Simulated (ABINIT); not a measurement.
## TlBr (Pm-3m): least direct gap against volume

The cell of TlBr (Pm-3m) is scaled evenly and the response computed anew at each volume, on one mesh.

Cell: a, b, c = 3.980, 3.980, 3.980 Å (primitive vectors), 2 atoms.

Method: ABINIT 10.8.3, PBE, independent particles, k-mesh 8×8×8, Lorentzian half width 0.04 eV.

Launch of the response step: `optic optic.abi`. The series took 4.8 min in all, its band step included, on 4 threads of Intel(R) Xeon(R) Processor @ 2.70GHz (shared host).

| V/V₀ | V (Å³, primitive cell) | least direct gap (eV) |
| --- | --- | --- |
| 0.94 | 59.26 | 1.688 |
| 0.97 | 61.15 | ? |
| 1.00 | 63.04 | 1.864 |
| 1.03 | 64.94 | 1.940 |
| 1.06 | 66.83 | 2.010 |

For small changes the quantity should be close to linear in ln V.

Working, on the rows shown:

| x = ln(V/V₀) | y = least direct gap |
| --- | --- |
| -0.0618754 | 1.688 |
| 0 | 1.864 |
| 0.0295588 | 1.94 |
| 0.0582689 | 2.01 |

Means: x̄ = 0.0064881, ȳ = 1.8755. Σ(x − x̄)(y − ȳ) = 0.02135, Σ(x − x̄)² = 0.007929. Slope = 0.02135 / 0.007929 = 2.692; intercept = ȳ − slope · x̄ = 1.858. The line misses the rows shown by at most 0.006 eV.

**Question.** What does the fit predict for the withheld row, and how well does it do?

**Answer.** At x = -0.030459 the line gives y = 1.776 eV. The run gave 1.780 eV, so the interpolation is off by 0.004 eV, 1.2 % of the range in the table.

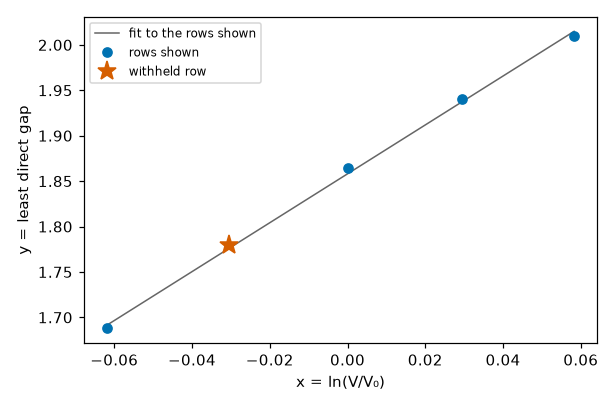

Between the rows on either side of x = 0 the slope is (1.94 − 1.78) / (0.029559 − (-0.030459)) = 2.666. That is a volume deformation potential of 2.7 eV: the least direct gap on this mesh narrows by 27 meV for each per cent of compression. Spin-orbit coupling is left out.
